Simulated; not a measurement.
## Run report: SiC, single-point calculation

System: SiC (8 atoms in the cell).
Method: DFT PBE, scalar-relativistic, plane waves, PAW, no spin polarisation.

The structure derives from a Materials Project entry. It belongs to a series of runs on one base structure; here: band edges sought over the zone.

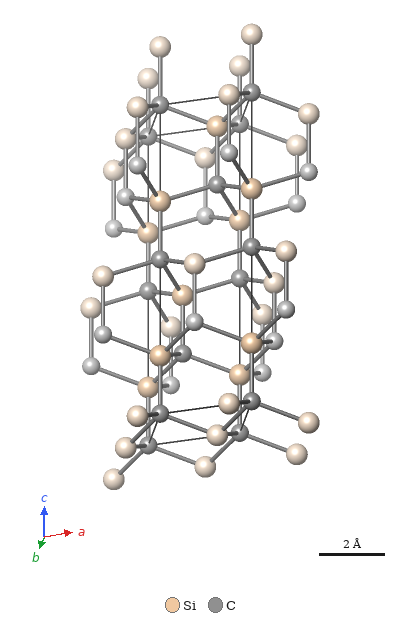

Figure 1. The structure as given in the input (ball-and-stick view of the cell of the calculation, seen at an oblique angle; neighbours outside the cell are drawn fainter). Near neighbours in the crystal (not all of them lie inside the picture): Si has 4 C at 1.89 to 1.90 Å; C has 4 Si at 1.89 to 1.90 Å.

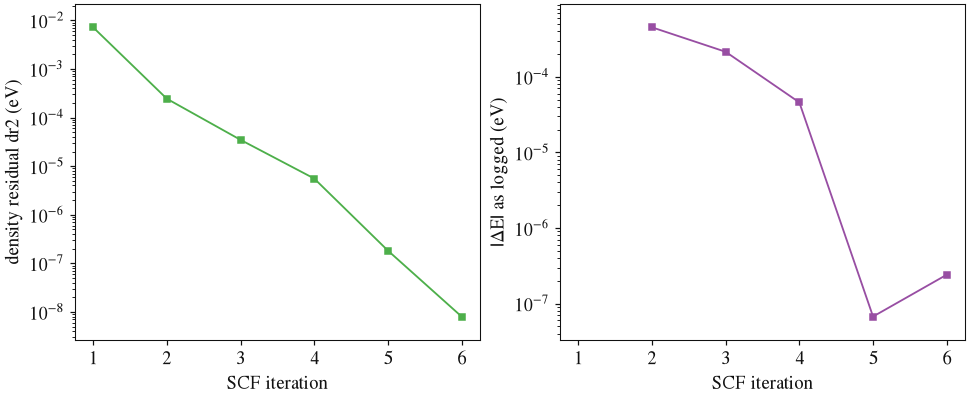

Figure 2. Convergence of the self-consistent field: density residual dr2 and size of the energy change against the SCF iteration. The residual falls at every step.

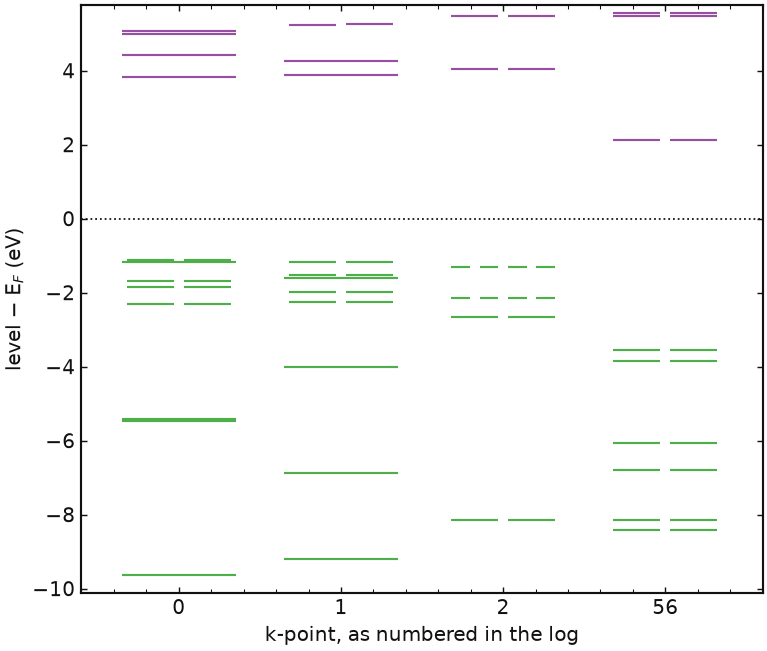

Figure 3. Kohn–Sham levels near the Fermi level (dotted) at the few k-points that the log prints; levels within 0.02 eV of each other stand side by side. Among these points the highest filled and lowest empty levels are 3.24 eV apart; the gap on the full mesh, 2.22 eV, has an edge at a point that isn't printed.

The input and output of the run follow.

Input
```yaml
crystal:
  lattice:
    - [3.0941201812, -2.9e-09, 0.0]
    - [-1.5470600881, 2.6795866807, 0.0]
    - [0.0, 0.0, 10.1293391959]
  atoms:
    - { symbol: Si, position: [0.6666666667, 0.3333333333, 0.9378441878] }
    - { symbol: Si, position: [0.3333333333, 0.6666666667, 0.4378441878] }
    - { symbol: Si, position: [0.0, 0.0, 0.6878995565] }
    - { symbol: Si, position: [0.0, 0.0, 0.1878995565] }
    - { symbol: C, position: [0.6666666667, 0.3333333333, 0.7498074458] }
    - { symbol: C, position: [0.3333333333, 0.6666666667, 0.2498074458] }
    - { symbol: C, position: [0.0, 0.0, 0.5004478099] }
    - { symbol: C, position: [0.0, 0.0, 0.0004478099] }
basis:
  ecutwfc: 420
  xc_grid: 2
kpoints:
  mp_grid: { grid: [12, 12, 4] }
  band_path: { path: [VBM, CBM], npoints: 2 }
hamiltonian:
  xc: pbe
scf:
  occupations: { method: gaussian, width: 0.01 }
output:
  forces: true
  stress: true
  eigenvalues: true
```

Command:
```bash
dft run input.yaml --threads 4 --pin off --max-ram 8192MiB --backend cpu --events-out ev --progress --plain --runs-dir out
```

The program's output
```
Engine: dft, aarch64-unknown-linux-gnu
Pseudopotentials: kind: paw
Pseudopotential: Si, paw, valence charge 4, recommended cutoff 420 eV (normal), Si.paw
Pseudopotential: C, paw, valence charge 4, recommended cutoff 420 eV (normal), C.paw
Functional definition: PBE
  parameter kappa = 0.804
  parameter beta = 0.06672455060314922
  exchange = pbe_x(kappa = kappa, mu = beta*pi^2/3)
  correlation = pbe_c(beta = beta)
Crystal: 8 atoms, lattice volume = 83.982 Å³
Basis set: ecut = 420 eV, 1629 PW (Γ), exchange–correlation on 48×48×144 points (8 copies of the dense FFT grid, shifted against one another)
Bands: 24, of which v1, the nominal top of the filled ones, is band 16 counted from 1 (15 counted from 0)
Symmetry: 12 space group operations
Space group: P63mc (ITA 186), of the structure as read, at distance tolerance 4.4e-5 Å
k-points: 57 of 576 (time reversal used)
Non-local potential: Si, projectors of the file, l = 0: 2, l = 1: 2, l = 2: 2
Non-local potential: C, projectors of the file, l = 0: 2, l = 1: 2, l = 2: 1
PAW form: soft (Blöchl's): semilocal exchange-correlation on the pseudo side does not see the compensation charge
PAW one-centre angular grid: Si, 110 points (default); XC on 64 Gauss nodes
PAW one-centre angular grid: C, 110 points (default); XC on 64 Gauss nodes
Initial density: superposition of atomic densities (neutral atoms: chi_scale 0, normalization atom), corrected by the library's trained network
Initial wavefunctions: pseudopotential atomic-orbital guess
Functional: x = pbe(κ = 0.804, μ = 0.2195149727645171), c = pbe(β = 0.06672455060314922)
SCF iter   1: F=—  HF=-3548.646683 eV  |F-HF|=—  |Δ(HF+E_count)|=         —  Δρ=2.80e-3  dr2=7.19e-3  ethr=1.77e-3  ⟨swp⟩=6.4  Hψ=7586  notcnv=0
preconditioner: auto → none  [insulator: Δε(μ)=2.196 eV  Ē_g=11.828 eV  σ=0.010 eV  W_gap=1.00  n_scr=6 (ndim 8)  ℏωp=22.9 eV  f_vac=0.000  D(μ)=0.00/eV (n_scr^D=0)  ε∞_Penn≈4.8]
SCF iter   2: F=—  HF=-3548.646232 eV  |F-HF|=—  |Δ(HF+E_count)|=   4.51e-4  Δρ=7.48e-4  dr2=2.44e-4  ethr=2.25e-5  ⟨swp⟩=2.4  Hψ=2867  notcnv=0  defer=167
SCF iter   3: F=—  HF=-3548.646446 eV  |F-HF|=—  |Δ(HF+E_count)|=   2.14e-4  Δρ=3.03e-4  dr2=3.48e-5  ethr=7.63e-7  ⟨swp⟩=2.4  Hψ=2164  notcnv=0  defer=167
SCF iter   4: F=—  HF=-3548.646400 eV  |F-HF|=—  |Δ(HF+E_count)|=   4.58e-5  Δρ=5.60e-5  dr2=5.56e-6  ethr=1.09e-7  ⟨swp⟩=2.0  Hψ=2063  notcnv=0  defer=167
SCF iter   5: F=—  HF=-3548.646400 eV  |F-HF|=—  |Δ(HF+E_count)|=   6.74e-8  Δρ=1.68e-5  dr2=1.83e-7  ethr=1.74e-8  ⟨swp⟩=2.0  Hψ=1825  notcnv=0  defer=167
SCF iter   6: F=-3548.646400 eV  HF=-3548.646400 eV  |F-HF|=1.21e-8  |Δ(HF+E_count)|=   2.41e-7  Δρ=3.95e-6  dr2=8.04e-9  ethr=3.13e-10  ⟨swp⟩=9.1  Hψ=6336  notcnv=0
SCF 1 converged in 6 iterations: F = -3548.646400 eV  dr2 = 8.04e-9
  greatest PAW one-centre occupation: 0.644 electrons in one spin orbital (limit 2), on the C atom at site 5 (counted from 0), in its partial waves of l = 0
NSCF: frozen V_eff on 28 k-points
NSCF: frozen V_eff on 28 k-points
NSCF: frozen V_eff on 28 k-points
NSCF: frozen V_eff on 28 k-points
NSCF: frozen V_eff on 4 k-points
NSCF: frozen V_eff on 8 k-points
NSCF: frozen V_eff on 8 k-points
NSCF: frozen V_eff on 8 k-points
NSCF: frozen V_eff on 5 k-points
NSCF: frozen V_eff on 5 k-points
NSCF: frozen V_eff on 3 k-points
SCF converged after 6 iterations
Free energy (F): -3548.646400 eV
Harris-Foulkes:  -3548.646400 eV  (|F-HF|=1.21e-8)
Internal energy: -3548.646400 eV  (E = F + TS)
E sigma→0 (E₀):  -3548.646400 eV
Fermi energy:    10.475358 eV
--- Per-component energies (eV) ---
  E_band       = 110.128933
  E_kinetic    = 539.774751
  E_local      = -422.788515  (includes V_loc(G=0)·N_el)
  E_nonlocal   = 206.616628
  E_hartree    = 129.636743
  E_xc         = -421.022973
  E_vxc        = -436.195729  (∫ρ·V_xc dr)
  E_paw        = -2448.067485  (= ΣΔE_a)
  E_vpaw       = -36.551523  (= ΣTr[D̂ρ^β])
  E_aug_tail   = 0.000048  (compensation charges beyond the density's cutoff)
  E_ewald      = -1132.795597
  E_smearing   = -0.000000  (= −TS)
  E_closure    = 0.000000  (closes the sum)
  Σ components = -3548.646400   (vs F -3548.646400, Δ=0.00e0)
--- Forces (eV/Å), atoms counted from 1 ---
  atom   1  Si     0.00000000    -0.00000000     0.00010177
  atom   2  Si    -0.00000000     0.00000000     0.00010177
  atom   3  Si    -0.00000000     0.00000000     0.00007507
  atom   4  Si     0.00000000    -0.00000000     0.00007507
  atom   5  C     -0.00000000    -0.00000000    -0.00007974
  atom   6  C     -0.00000000     0.00000000    -0.00007974
  atom   7  C      0.00000000     0.00000000    -0.00009845
  atom   8  C     -0.00000000     0.00000000    -0.00009845
  max |Σ_I F_I| component: 2.70e-6 eV/Å
--- Stress (GPa, compression-positive) ---
        0.000748      -0.000000      -0.000000
       -0.000000       0.000748      -0.000000
       -0.000000      -0.000000       0.001577
  P = ⅓ Tr σ = 0.0010 GPa (0.010 kbar)
--- Band table (eV; the first three rows and the last of 57) ---
  k-point 0: bands = ["-6.0023", "-4.8392", "-4.8032", "-2.4900", "0.8354", "5.0103", "5.0503", "8.1826", "8.1826", "8.6416", "8.6416", "8.7816", "8.7816", "9.3128", "9.3633", "9.3633", "14.3188", "14.8983", "15.4648", "15.5369", "16.2451", "16.2451", "16.2941", "16.2941"]
  k-point 1: bands = ["-5.9267", "-5.3301", "-4.1926", "-2.8139", "1.2820", "3.6143", "6.4725", "8.2191", "8.2191", "8.4889", "8.4889", "8.8847", "8.9516", "8.9516", "9.3081", "9.3081", "14.3729", "14.7492", "15.7204", "15.7315", "16.2900", "16.2900", "16.3203", "16.3203"]
  k-point 2: bands = ["-5.7013", "-5.7013", "-3.4858", "-3.4858", "2.3174", "2.3174", "7.8248", "7.8248", "8.3252", "8.3252", "8.3252", "8.3252", "9.1576", "9.1576", "9.1576", "9.1576", "14.5271", "14.5271", "15.9660", "15.9660", "16.3445", "16.3445", "16.3445", "16.3445"]
  k-point 56: bands = ["-1.4707", "-1.4707", "-1.3961", "-1.3961", "2.0508", "2.0508", "2.3404", "2.3404", "3.6855", "3.6855", "4.4128", "4.4128", "6.6333", "6.6333", "6.9391", "6.9391", "12.6035", "12.6035", "15.9557", "15.9557", "16.0349", "16.0349", "18.0197", "18.0197"]
```

Summary

| quantity | value |
| --- | --- |
| outcome | converged |
| space group (tolerance 0.01 Å) | P6₃mc (186) |
| electrons treated | 32 |
| free energy | −3548.6464 eV |
| Fermi energy | 10.475 eV |
| gap on the k-point mesh | 2.22 eV |
| gap on the band path | 2.22 eV |
| pressure | 0.00 GPa |
| largest force (length of the vector) | under 0.001 eV/Å |
| hardware | 4 threads of Arm Neoverse N1, 98 GiB of memory available, shared host |
| wall time | 12 s (CPU time 44 s) |
| peak memory | 0.39 GiB |
